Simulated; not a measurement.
## NbC (Niobocarbide, Fm-3m): a volume series of phonon spectra

Wanted: mode Grüneisen parameters of NbC (Niobocarbide) and a free-energy fit over volumes.

Calculated with an electronic-structure code; DFT LDA, scalar-relativistic, plane waves, PAW; PAW set soft_1.

### Step 1. Starting point

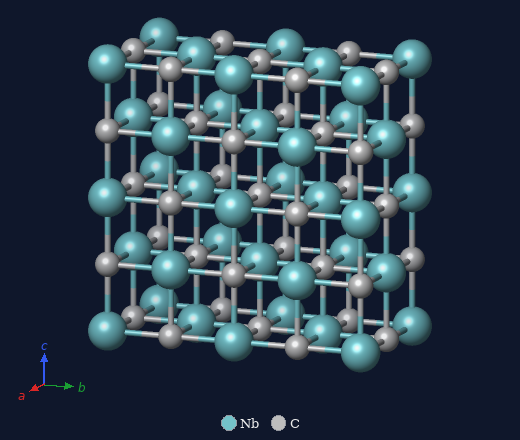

Start, viewed slightly off an axis; niobium teal, carbon light grey. 1×2×2 cells are drawn. This picture shows the conventional cell, with its axes. Some periodic images of atoms are drawn too.

### Step 2. A first coarse run

A cheap single point shows whether the cell is a metal or an insulator and how far it is from rest; that sets the k-mesh and the occupations of what follows.

input.yaml reads:

```yaml
crystal:
  lattice:
    - [0.0, 2.23455, 2.23455]
    - [2.23455, 0.0, 2.23455]
    - [2.23455, 2.23455, 0.0]
  atoms:
    - { symbol: Nb, position: [0.0, 0.0, 0.0] }
    - { symbol: C, position: [0.5, 0.5, 0.5] }
kpoints:
  mp_grid: { grid: [8, 8, 8] }
hamiltonian:
  xc: lda
  pseudopotentials: { kind: paw, paw: { folder: soft_1 }, xc_functional: pbe }
scf:
  occupations: { method: gaussian, width: 0.1 }
  lower_state_search: "off"
output:
  forces: true
  stress: true
  eigenvalues: true
```

Launch:

```bash
dft run input.yaml --threads 8 --pin off --max-ram 16384MiB --backend cpu --events-out ev --progress --plain --runs-dir out
```

Numbers of over 12 decimals in the logs are rounded to 6 here.

Log:

```text
Engine: dft, aarch64-unknown-linux-gnu
Pseudopotentials: kind: paw
Pseudopotential: Nb, paw, valence charge 13, recommended cutoff 420 eV (normal), soft_1/Nb.paw
Pseudopotential: C, paw, valence charge 4, recommended cutoff 420 eV (normal), soft_1/C.paw
Functional definition: SPW92
  exchange = slater_x
  correlation = pw_c
Crystal: 2 atoms, lattice volume = 22.315 Å³
Basis set: ecut = 420 eV, 411 PW (Γ)
Bands: 13, of which v1, the nominal top of the filled ones, is band 9 counted from 1 (8 counted from 0)
Symmetry: 48 space group operations
Space group: Fm-3m (ITA 225), of the structure as read, at distance tolerance 2.8e-5 Å
k-points: 29 of 512
Non-local potential: Nb, projectors of the file, l = 0: 3, l = 1: 2, l = 2: 2, l = 3: 1
Non-local potential: C, projectors of the file, l = 0: 2, l = 1: 2, l = 2: 1
PAW form: soft (Blöchl's): semilocal exchange-correlation on the pseudo side does not see the compensation charge
PAW frozen core: Nb, regenerated for the run's functional, and the local potential with it (the file was generated under x = pbe(κ = 0.804, μ = 0.219515), c = pbe(β = 0.066725))
PAW frozen core: C, regenerated for the run's functional, and the local potential with it (the file was generated under x = pbe(κ = 0.804, μ = 0.219515), c = pbe(β = 0.066725))
PAW one-centre angular grid: Nb, 590 points (default); XC on 64 Gauss nodes
PAW one-centre angular grid: C, 110 points (default); XC on 64 Gauss nodes
Initial density: superposition of atomic densities (chi_scale 0.1, normalization cell, long waves kept (reshape's long-wave potential 0.00 eV rms))
Initial wavefunctions: pseudopotential atomic-orbital guess
Functional: x = slater, c = lda
SCF iter   1: F=—  HF=-4689.074168 eV  |F-HF|=—  |Δ(HF+E_count)|=         —  Δρ=1.63e-1  dr2=8.64e0  ethr=3.10e-3  ⟨swp⟩=5.0  Hψ=1820  notcnv=0
preconditioner: auto → none  [metal: Δε(μ)=0.048 eV  Ē_g=10.627 eV  σ=0.100 eV  W_gap=0.26  n_scr=8 (ndim 8)  ℏωp=23.6 eV  f_vac=0.000  D(μ)=1.79/eV (n_scr^D=14)  sad-step TF]
SCF iter   2: F=—  HF=-4687.962169 eV  |F-HF|=—  |Δ(HF+E_count)|=    1.11e0  Δρ=1.16e-1  dr2=4.38e0  ethr=3.10e-3  ⟨swp⟩=2.1  Hψ=740  notcnv=0  defer=11
SCF iter   3: F=—  HF=-4686.876057 eV  |F-HF|=—  |Δ(HF+E_count)|=    1.09e0  Δρ=2.17e-2  dr2=1.45e-1  ethr=3.10e-3  ⟨swp⟩=2.6  Hψ=717  notcnv=0  defer=11
SCF iter   4: F=—  HF=-4686.844019 eV  |F-HF|=—  |Δ(HF+E_count)|=   3.20e-2  Δρ=1.62e-3  dr2=1.96e-4  ethr=8.53e-4  ⟨swp⟩=5.1  Hψ=3286  notcnv=0  defer=12
automatic band count: the SCF goes on with 17 bands, as 13 were too few: the levels above may hold too much charge
SCF iter   5: F=—  HF=-4686.843910 eV  |F-HF|=—  |Δ(HF+E_count)|=   1.09e-4  Δρ=3.06e-4  dr2=1.50e-5  ethr=1.15e-6  ⟨swp⟩=2.2  Hψ=832  notcnv=0  defer=12
SCF iter   6: F=—  HF=-4686.843913 eV  |F-HF|=—  |Δ(HF+E_count)|=   2.73e-6  Δρ=4.92e-5  dr2=6.73e-7  ethr=8.84e-8  ⟨swp⟩=1.4  Hψ=428  notcnv=0  defer=12
SCF iter   7: F=-4686.843913 eV  HF=-4686.843913 eV  |F-HF|=1.77e-8  |Δ(HF+E_count)|=   1.77e-7  Δρ=9.13e-6  dr2=2.13e-8  ethr=5.88e-10  ⟨swp⟩=7.3  Hψ=2237  notcnv=0
SCF 1 converged in 7 iterations: F = -4686.843913 eV  dr2 = 2.13e-8
  greatest PAW one-centre occupation: 0.997 electrons in one spin orbital (limit 2), on the Nb atom at site 0 (counted from 0), in its partial waves of l = 0
SCF converged after 7 iterations
Free energy (F): -4686.843913 eV
Harris-Foulkes:  -4686.843913 eV  (|F-HF|=1.77e-8)
Internal energy: -4686.839692 eV  (E = F + TS)
E sigma→0 (E₀):  -4686.841802 eV
Entropy (-TS):   -0.004221 eV (-2.110 meV/atom)
Fermi energy:    18.663946 eV
--- Per-component energies (eV) ---
  E_band       = -36.035220
  E_kinetic    = 460.563534
  E_local      = -654.154737  (includes V_loc(G=0)·N_el)
  E_nonlocal   = 120.939180
  E_hartree    = 212.244408
  E_xc         = -212.860666
  E_vxc        = -260.004807  (∫ρ·V_xc dr)
  E_paw        = -3065.010325  (= ΣΔE_a)
  E_vpaw       = -127.863381  (= ΣTr[D̂ρ^β])
  E_aug_tail   = 0.000046  (compensation charges beyond the density's cutoff)
  E_ewald      = -1549.049658
  E_core_change = 0.488526  (= ΣΔE_core)
  E_smearing   = -0.004221  (= −TS)
  E_closure    = 0.000000  (closes the sum)
  Σ components = -4686.843913   (vs F -4686.843913, Δ=0.00e0)
--- Forces (eV/Å), atoms counted from 1 ---
  atom   1  Nb    -0.00000000     0.00000000     0.00000000
  atom   2  C      0.00000000    -0.00000000    -0.00000000
  max |Σ_I F_I| component: 2.17e-30 eV/Å
--- Stress (GPa, compression-positive) ---
       -8.893531       0.000000       0.000000
        0.000000      -8.893531       0.000000
       -0.000000       0.000000      -8.893531
  P = ⅓ Tr σ = -8.8935 GPa (-88.935 kbar)
--- Band table (eV; the first three rows and the last of 29) ---
  k-point 0: bands = [... 5 lower, 17.1999, 17.1999, 17.1999, 18.3217, 18.3217, 18.3217, 18.8840, 18.8840, ... 4 higher]
  k-point 1: bands = [... 5 lower, 15.8718, 16.2623, 16.2623, 17.7964, 17.7964, 18.9610, 21.1192, 21.1192, ... 4 higher]
  k-point 2: bands = [... 5 lower, 13.8863, 14.7179, 14.7179, 18.7445, 18.7445, 19.7003, 23.8368, 23.8368, ... 4 higher]
  k-point 28: bands = [... 5 lower, 13.9006, 14.1694, 14.1694, 20.0613, 20.0613, 21.7698, 23.7210, 23.9983, ... 4 higher]
```

Run time: 0.9 s. Hardware: 8 threads of Arm Neoverse V1, shared host; peak memory 0.27 GiB; 1.9 s of CPU time.

Reading the cycles: dr2 is the Hartree energy of the density residual (eV), the measure of convergence; HF is the Harris–Foulkes estimate of the energy, which meets the free energy F at convergence.

Numbers from this step:

```yaml
pressure: -8.894 GPa
volume_per_atom: 11.16 Å³/atom
gap_on_the_k_mesh: 0 eV
```

The start is under -8.9 GPa at this level and looks like a metal on this mesh.

### Step 3. A loose first relaxation

The start is far from rest, so a relaxation with loose thresholds first brings it near the minimum.

Changes to input.yaml since step 2:

```diff
@@ -20 +20,6 @@
   eigenvalues: true
+relax:
+  adjacent_minimum: "off"
+  f_tol: 0.05
+  max_steps: 80
+  cell: { stress_tol: 0.5 }
```

Log:

```text
[...]
Crystal: 2 atoms, lattice volume = 22.315 Å³
Basis set: ecut = 420 eV, 411 PW (Γ)
Bands: 13, of which v1, the nominal top of the filled ones, is band 9 counted from 1 (8 counted from 0)
Symmetry: 48 space group operations
[...]
k-points: 29 of 512
[...]
SCF iter   1: F=—  HF=-4689.074168 eV  |F-HF|=—  |Δ(HF+E_count)|=         —  Δρ=1.63e-1  dr2=8.64e0  ethr=3.10e-3  ⟨swp⟩=5.0  Hψ=1820  notcnv=0
[...]
SCF iter   7: F=-4686.843913 eV  HF=-4686.843913 eV  |F-HF|=1.77e-8  |Δ(HF+E_count)|=   1.77e-7  Δρ=9.13e-6  dr2=2.13e-8  ethr=5.88e-10  ⟨swp⟩=7.3  Hψ=2237  notcnv=0
SCF 1 converged in 7 iterations: F = -4686.843913 eV  dr2 = 2.13e-8
[...]
relax step   1: F+E_penalty+E_count = -4686.84391252 eV  Δ(F+E_penalty+E_count) = +0.000e0 eV  max|allowed force component| = 6.771e-30 eV/Å  Δτ_max = 0.0000 Å  P = -8.894 GPa  Ω = 22.315 Å³  (7 SCF iters, dr2 threshold 1.00e-7 eV, accepted)
Crystal: 2 atoms, lattice volume = 21.365 Å³
Bands: 17, of which v1, the nominal top of the filled ones, is band 9 counted from 1 (8 counted from 0)
[...]
iter 1 solved again at ethr=1.81e-4 eV; its pass at ethr=3.10e-3 eV (dr2=3.08e-2 eV) is discarded
[...]
SCF iter   6: F=-4686.857231 eV  HF=-4686.857231 eV  |F-HF|=5.73e-11  |Δ(HF+E_count)|=   3.45e-9  Δρ=5.87e-7  dr2=6.87e-11  ethr=2.49e-11  ⟨swp⟩=1.3  Hψ=1366  notcnv=0
SCF 2 converged in 6 iterations: F = -4686.857231 eV  dr2 = 6.87e-11
relax step   2: F+E_penalty+E_count = -4686.85723144 eV  Δ(F+E_penalty+E_count) = -1.332e-2 eV  max|allowed force component| = 9.203e-30 eV/Å  Δτ_max = 0.0000 Å  P = +5.280 GPa  Ω = 21.365 Å³  energy of the carried Pulay correction = +1.031e-3 eV  (6 SCF iters, dr2 threshold 2.00e-7 eV, accepted)
Crystal: 2 atoms, lattice volume = 21.710 Å³
[...]
SCF iter   6: F=-4686.862198 eV  HF=-4686.862198 eV  |F-HF|=3.64e-12  |Δ(HF+E_count)|=  4.62e-10  Δρ=2.19e-7  dr2=6.70e-12  ethr=2.99e-12  ⟨swp⟩=1.0  Hψ=1330  notcnv=0
SCF 3 converged in 6 iterations: F = -4686.862198 eV  dr2 = 6.70e-12
relax step   3: F+E_penalty+E_count = -4686.86219791 eV  Δ(F+E_penalty+E_count) = -4.966e-3 eV  max|allowed force component| = 3.024e-30 eV/Å  Δτ_max = 0.0000 Å  P = -0.229 GPa  Ω = 21.710 Å³  energy of the carried Pulay correction = +6.522e-4 eV  (6 SCF iters, dr2 threshold 2.00e-7 eV, accepted)
[...]
SCF iter   7: F=-4686.861655 eV  HF=-4686.861655 eV  |F-HF|=9.09e-13  |Δ(HF+E_count)|=  9.09e-13  Δρ=2.99e-10  dr2=2.26e-17  ethr=1.00e-12  ⟨swp⟩=1.0  Hψ=1102  notcnv=0
SCF 4 converged in 7 iterations: F = -4686.861655 eV  dr2 = 2.26e-17
relax step   4: F+E_penalty+E_count = -4686.86165543 eV  Δ(F+E_penalty+E_count) = +5.425e-4 eV  max|allowed force component| = 2.169e-30 eV/Å  Δτ_max = 0.0000 Å  P = -0.271 GPa  Ω = 21.710 Å³  stress off target by 2.71e-1 GPa  SCF on the basis re-selected at this cell (its energy is not comparable with the rows above)  (7 SCF iters)
basis re-selected at this cell: Δ(F+E_penalty+E_count) = +5.425e-4 eV, ΔP = -0.042 GPa vs the last step (what re-selecting the basis moved, of the pressure what is left beyond the Pulay correction that the steps carried, after the strain that the cell walked since its last selection, with what the two solves' SCF thresholds leave and, on support functions, any second-order correction that the steps lacked; it is no m [...]
SCF converged after 7 iterations
Free energy (F): -4686.861655 eV
[...]
Internal energy: -4686.857481 eV  (E = F + TS)
E sigma→0 (E₀):  -4686.859568 eV
Entropy (-TS):   -0.004174 eV (-2.087 meV/atom)
Fermi energy:    19.254700 eV
[...]
--- Stress (GPa, compression-positive) ---
       -0.270691      -0.000000      -0.000000
       -0.000000      -0.270691      -0.000000
       -0.000000      -0.000000      -0.270691
  P = ⅓ Tr σ = -0.2707 GPa (-2.707 kbar)
--- Band table (eV; the first three rows and the last of 29) ---
  k-point 0: bands = [... 5 lower, 17.7346, 17.7346, 17.7346, 18.8812, 18.8812, 18.8812, 19.4918, 19.4918, ... 4 higher]
  k-point 1: bands = [... 5 lower, 16.3791, 16.7753, 16.7753, 18.3528, 18.3528, 19.5489, 21.7811, 21.7811, ... 4 higher]
  k-point 2: bands = [... 5 lower, 14.3692, 15.1891, 15.1891, 19.3379, 19.3379, 20.3166, 24.5877, 24.5877, ... 4 higher]
  k-point 28: bands = [... 5 lower, 14.3701, 14.6841, 14.6841, 20.6974, 20.6974, 22.5035, 24.5198, 24.8583, ... 4 higher]
--- Relaxed structure (3 steps of the walk, 3 accepted, 1 SCFs on fresh bases) ---
  F+E_penalty+E_count = -4686.86165543 eV   max|allowed force component| = 2.169e-30 eV/Å   (the final SCF, on the basis selected at the relaxed cell)
  cell:  # Å, volume = 21.7095 Å³
    - [0, 2.214149, 2.214149]
    - [2.214149, 0, 2.214149]
    - [2.214149, 2.214149, 0]
  atoms:
    - { symbol: Nb, position: [0, 0, 0] }
    - { symbol: C, position: [0.5, 0.5, 0.5] }
```

The job ended after 1.1 s (8 threads; peak memory 0.29 GiB; 4.8 s of CPU time).

Relaxation path:

| step | energy less that of the first step (eV) | largest force component (eV/Å) | pressure (GPa) | volume (Å³) |
| --- | --- | --- | --- | --- |
| 1 | 0.0000 | 0.0000 | -8.89 | 22.32 |
| 2 | -0.0133 | 0.0000 | 5.28 | 21.37 |
| 3 | -0.0183 | 0.0000 | -0.23 | 21.71 |
| 4* | -0.0177 | 0.0000 | -0.27 | 21.71 |

Relaxation steps marked * repeat the geometry before them on a plane-wave basis chosen anew for their cell, so energy and pressure can jump there.

The run keeps the 48 symmetry operations that it works with, so distortions that break them were not tested.

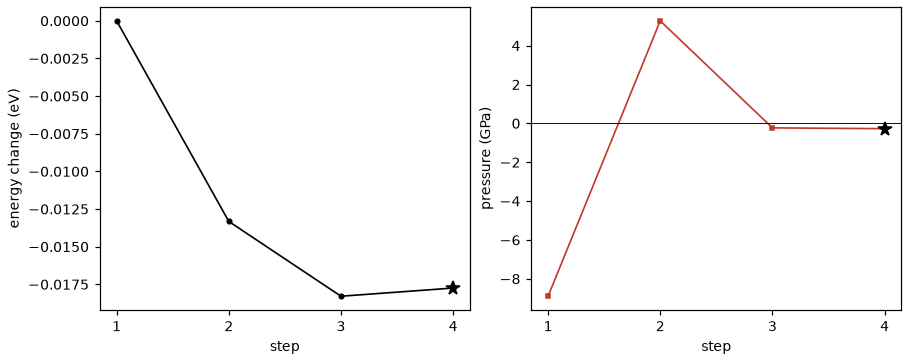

Energy and pressure along the relaxation. Stars mark steps on a basis chosen anew.

| conventional cell, symmetrised | before | after | change |
| --- | --- | --- | --- |
| a (Å) | 4.469 | 4.428 | -0.9 % |
| b (Å) | 4.469 | 4.428 | -0.9 % |
| c (Å) | 4.469 | 4.428 | -0.9 % |
| volume (Å³/atom) | 11.16 | 10.85 | -2.7 % |

The relaxed structure:

```
Nb C
1.0
     0.00000    2.21415    2.21415
     2.21415    0.00000    2.21415
     2.21415    2.21415    0.00000
Nb C
1 1
Direct
  0.00000 0.00000 0.00000
  0.50000 0.50000 0.50000
```

Numbers from this step:

* pressure: -0.2707 GPa
* volume per atom: 10.85 Å³/atom

The relaxation ends with a pressure of -0.27 GPa.

(Continued in part 2 of 4.)

[Logs are printed without paths, hosts, clocks, repeated set-up lines and the standing remarks that a program may print on its own settings, such as how far it seeks lower states.]

[Hosts, paths, dates, database ids (printed as entryN), source tags and the programs' standing remarks are cut or masked in the printed files.]

[A step with changed settings may run another functional than the one named; its input shows which.]

[Of the runs on displaced cells, only some may be shown.]
